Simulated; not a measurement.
# Charge state +1 of B_i (void) in SiC (P6_3mc), part 2 of 2

Wanted: the geometry of B_i (void) at charge +1 in SiC (P6_3mc), and the states that it brings. We take a cell of 108 host atoms with 1 B put in.

Plane-wave PAW DFT, r2SCAN; relaxation and single points of a defect supercell at fixed charge in a uniform background.

So far: The starting structure; Relaxation, r2SCAN.

### 3. Levels and charges at this geometry

Level of this step: plane-wave PAW DFT, r2SCAN; single point of a charged defect supercell on the structure relaxed with r2SCAN; PAW set soft_1.

Defect states can disperse in a cell of this size, so the energy is taken again at a 2×2×2 shifted mesh, on the relaxed structure. This run also reports how far each state near the gap is spread.

The sampling is now a 2×2×2 shifted mesh.

Input file qp1.point/input.yaml:

```yaml
crystal:
  checkpoint: "../qp1.relax.run"
  host: checkpoint
total_charge: 1
basis:
  ecutwfc: 500
  xc_grid: 2
hamiltonian:
  xc: r2scan
  pseudopotentials: { kind: paw, paw: { folder: soft_1 } }
kpoints:
  mp_grid: { grid: [2, 2, 2], shift: [0.5, 0.5, 0.5] }
scf:
  occupations: { method: fermi_dirac, width: 0.01 }
  max_iter: 80
output:
  forces: true
  eigenvalues: true
  charged_corrections:
    epsilon: [7.09, 7.09, 7.35]
    static_epsilon: [10.43, 10.43, 10.95]
    defect_position: [0.111111, 0.222222, 0.437048]
  eigenstates: { localisation: true }
  populations: true
  band_densities: [{ bands: [v1, v1] }, { bands: [c1, c1] }]
  write_density: true
  write_potential: true
  volumetric_format: npy
  elf: true
checkpoint:
  read: "../qp1.relax.run"
  write: "../qp1.point.run"
  compress: false
  write_wavefunctions: false
  write_every: 100000
```

Command:

```sh
> dft run input.yaml --threads 4 --pin off --max-ram 15073MiB --backend cpu --events-out ev --progress --plain --runs-dir out
```

Numbers of over 12 decimals in the logs are rounded to 6 here.

Output:

```text
[...]
crystal.checkpoint: the structure is that of <dir>, a `relax` run, at its step 7: its result, under r2scan at a charge of 1 e; 109 atoms read, 0 with a starting moment; crystal.structure_sha256 for this input is
[...]
Crystal: 109 atoms, lattice volume = 1116.095 Å³
Basis set: ecut = 500 eV, 28399 PW (Γ), exchange–correlation on 144×144×240 points (8 copies of the dense FFT grid, shifted against one another)
Bands: 326, of which v1, the nominal top of the filled ones, is band 217 counted from 1 (216 counted from 0)
Symmetry: 1 space group operations
[...]
k-points: 4 of 8 (time reversal used)
[...]
SCF iter   6: F=-48293.711237 eV  HF=-48293.711237 eV  |F-HF|=1.22e-8  |Δ(HF+E_count)|=   1.53e-7  Δρ=1.85e-6  dr2=4.93e-8  dr2_τ=3.02e-9  ethr=2.30e-11  ⟨swp⟩=15.8  Hψ=10134  notcnv=0
SCF 1 converged in 6 iterations: F = -48293.711237 eV  dr2 = 4.93e-8
[...]
SCF converged after 6 iterations
Free energy (F): -48293.711237 eV
[...]
Internal energy: -48293.711237 eV  (E = F + TS)
E sigma→0 (E₀):  -48293.711237 eV
Fermi energy:    11.275008 eV
[...]
--- Forces (eV/Å), atoms counted from 1 ---
  atom   1  Si     0.03794689    -0.01837487     0.03057712
  atom   2  Si     0.05380246    -0.02215541     0.01411676
  [... 2 atoms left out ...]
  atom   5  Si     0.05786104     0.06158974    -0.01315322
  [... 2 atoms left out ...]
  atom   8  C     -0.00326378     0.15845458     0.10042252
  [... 2 atoms left out ...]
  atom  11  C     -0.01959468     0.00393157    -0.00662657
  [... 5 atoms left out ...]
  atom  17  Si     0.07490095    -0.05329828     0.00886434
  [... 2 atoms left out ...]
  atom  20  C      0.17158052    -0.09456478    -0.05883285
  [... 2 atoms left out ...]
  atom  23  C      0.01023720     0.00015339    -0.09557842
  [... 29 atoms left out ...]
  atom  53  Si    -0.02607355    -0.07880544    -0.02819035
  [... 2 atoms left out ...]
  atom  56  C     -0.11946398    -0.08107414     0.11927239
  [... 26 atoms left out ...]
  atom  83  C     -0.02504315     0.00270971    -0.07866938
  [... 25 atoms left out ...]
  atom 109  B     -0.02105310     0.00541294     0.04852779
  max |Σ_I F_I| component: 2.64e-2 eV/Å
[...]
F Makov-Payne    = n/a  (the rows are of the electrons' constant alone; dft place-levels tells what screens the charge)
[...]
--- Band table (eV) ---
[...]
[... further k-points left out ...]
--- Löwdin populations: 109 sites ---
  site symbol       q [e]
     0     Si      2.9254
     1     Si      2.8519
  [... 2 atoms left out ...]
     4     Si      2.9021
  [... 2 atoms left out ...]
     7      C      4.8536
  [... 2 atoms left out ...]
    10      C      4.9753
  [... 5 atoms left out ...]
    16     Si      2.9004
  [... 2 atoms left out ...]
    19      C      4.8518
  [... 2 atoms left out ...]
    22      C      4.9758
  [... 29 atoms left out ...]
    52     Si      2.9021
  [... 2 atoms left out ...]
    55      C      4.8533
  [... 26 atoms left out ...]
    82      C      4.9756
  [... 25 atoms left out ...]
   108      B      3.2330
  spilling = 0.010385 (of n_electrons = 434.000000)
--- Band densities, each state counted as filled ---
  window                                       electrons  max residual (eV)  cut levels
  bands: [v1, v1]                               2.000000             1.6e-9           0
  bands: [c1, c1]                               2.000000             4.3e-4           0
```

The job ended after 3.3 min (4 threads of Arm Neoverse V2, shared host; peak memory 8 GiB).

In the SCF lines HF is the Harris–Foulkes energy and dr2 the Hartree energy of the density residual, in eV; the loop may stop once dr2 is under the threshold and the program's other checks hold. Hψ counts applications of the Hamiltonian.

Under r2SCAN at a 2×2×2 shifted mesh the largest force component on this structure is 0.17 eV/Å, so it isn't at rest in these settings.

States next to the filling edge at the first k-point, on the run's own zero (eigenstates.tsv). The participation number counts the atoms that a state is spread over, of 109; bands count from 0.

```
spin  band  energy (eV)  occupation  participation  largest share on  share
both   211        8.857        2.00           58.8               C59   0.04
both   212        8.990        2.00           67.5              C105   0.03
both   213        9.047        2.00           63.1               C33   0.04
both   214        9.126        2.00           69.3               C67   0.03
both   215        9.259        2.00           62.0              C105   0.03
both   216       10.698        2.00           10.4              B109   0.27
both   217       12.107        0.00           60.6              Si86   0.03
both   218       12.248        0.00           63.1              Si76   0.03
both   219       12.628        0.00           70.9               Si3   0.02
both   220       12.716        0.00           95.1              Si39   0.02
both   221       12.943        0.00           98.5              Si14   0.02
```

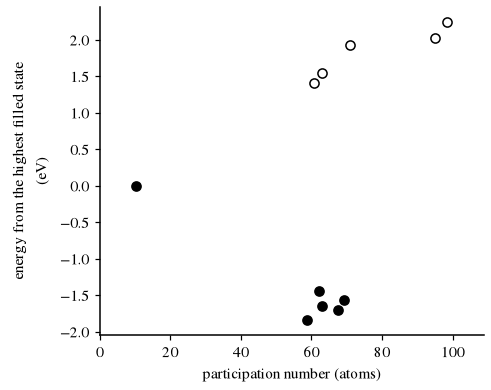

States next to the filling edge at the first k-point: energy against spread. Filled marks are occupied, open marks empty.

Under r2SCAN at the first k-point of a 2×2×2 shifted mesh, the highest filled state is spread over 10 of 109 atoms, and the lowest empty one, 1.41 eV above it, is spread over 61 of 109 atoms.

Valence electrons by atom (Löwdin), nearest atoms first, with the excess over far atoms of the same element, which can also hold differences between inequivalent host sites (the log counts sites from 0):

```
atom  distance from the centre (Å)  electrons  excess
B109                          0.50      3.233       -
  C8                          1.94      4.854  -0.120
 C20                          1.94      4.852  -0.122
 C56                          1.94      4.853  -0.120
 Si5                          1.98      2.902  -0.032
Si53                          1.98      2.902  -0.032
Si17                          1.98      2.900  -0.033
 C83                          2.44      4.976   0.002
```

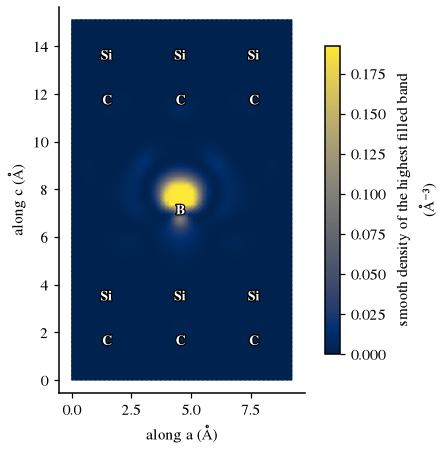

Smooth density of the highest filled band in the ac plane at fractional y = 0.222, through the centre, with atoms of Si and C and B within 0.45 Å of it.

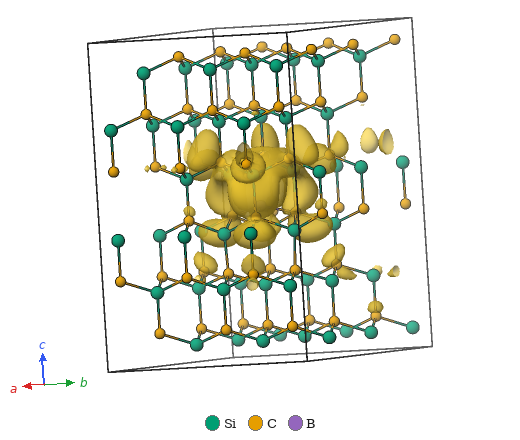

Surface of smooth density of the highest filled band = 0.0069 Å⁻³, which holds about 70 % of the integral of its size.

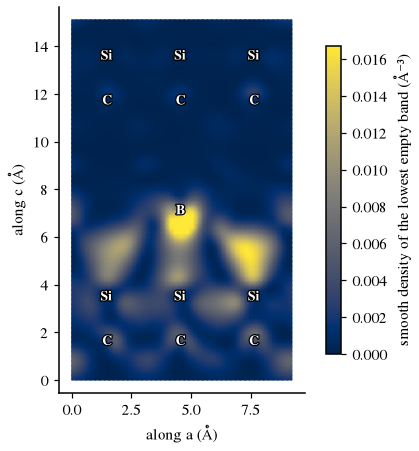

Smooth density of the lowest empty band in the ac plane at fractional y = 0.222, through the centre, with atoms of Si and C and B within 0.45 Å of it.

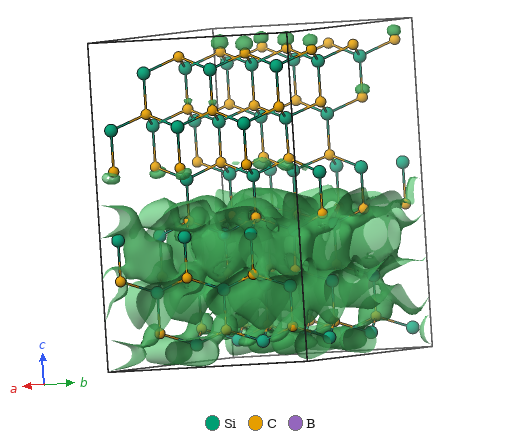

Surface of smooth density of the lowest empty band = 0.0027 Å⁻³, which holds about 70 % of the integral of its size.

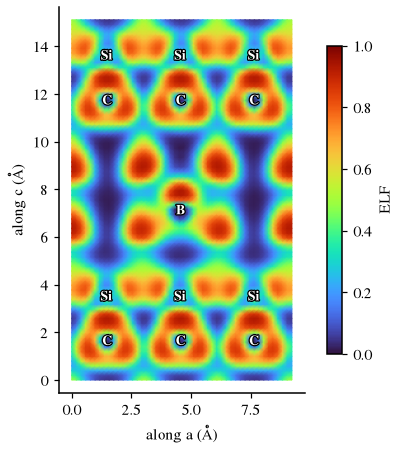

ELF in the ac plane at fractional y = 0.222, through the centre, with atoms of Si and C and B within 0.45 Å of it. It is the smooth field of the valence electrons, not physical close to the nuclei.

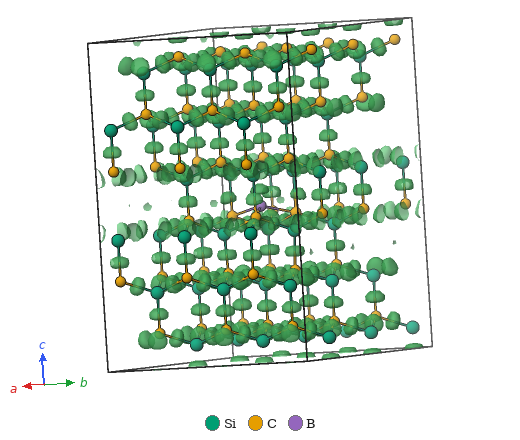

Surface of ELF = 0.85.

From the caveats of place-levels on the r2SCAN run of this state at a 2×2×2 shifted mesh, each cut to its opening words:

- charge +1: it parts from the run at its places by a charge that spreads by about 3.1 Å along one vector (1.4 Å or more is wide), by its potential at epsilon [7.09, 7.09, [...]

### 4. Outcome

- charge: +1
- total moment: none, the run has no spin polarisation
- energy gained in the first finished relaxation of this state as set up: 5.94 eV, from the start as set up
- largest displacement from the places given at the start: 0.50 Å
- neighbours of B109: C 1.75, C 1.76, C 1.76, Si 2.21, Si 2.21, Si 2.21, Si 2.27 Å
- highest filled state at the first k-point: spread over 10 of 109 atoms
- lowest empty state at the first k-point: 1.41 eV above it, spread over 61 of 109 atoms

In words: At charge +1 the cell relaxes by 5.94 eV from its start (a figure that depends in part on that start) in its first finished relaxation; after the last one (r2SCAN) atoms stand up to 0.50 Å from the places given at the start; at the first k-point the highest filled state is spread over 10 of 109 atoms and the lowest empty one lies 1.41 eV above it. place-levels (r2SCAN) holds charge +1 at 0 μB, and puts (+2/+1) at 1.03 eV and (+1/0) at 2.34 eV above the valence top, with a gap of 2.37 eV. The energy fell by 5.939 eV from the randomly displaced start; against the sites as typed, B109 ends farthest off, by 0.50 Å, once the mean shift is taken out. Against a neutral run at the same places, place-levels reads the difference in charge as wide (3.09 Å where it is widest against the cell, wide from 1.39 Å); the carrier so read can be that of either run. What this leaves open: r2SCAN makes the gap too small and tends to spread out bound carriers; force components of up to 0.17 eV/Å remain in a run at the final settings.

[Logs are printed without paths, hosts, clocks, repeated set-up lines and the standing remarks that a program may print on its own settings, such as how far it seeks lower states.]

[Hosts, paths, dates, database ids (printed as entryN), source tags and the programs' standing remarks are cut or masked in the printed files.]

[A defect's name tells the site on which it was built; relaxed atoms can leave that site.]

[For some hosts the program warned that the k-mesh of the response run may be too coarse for force constants and the static dielectric constant; such warnings are not shown here.]
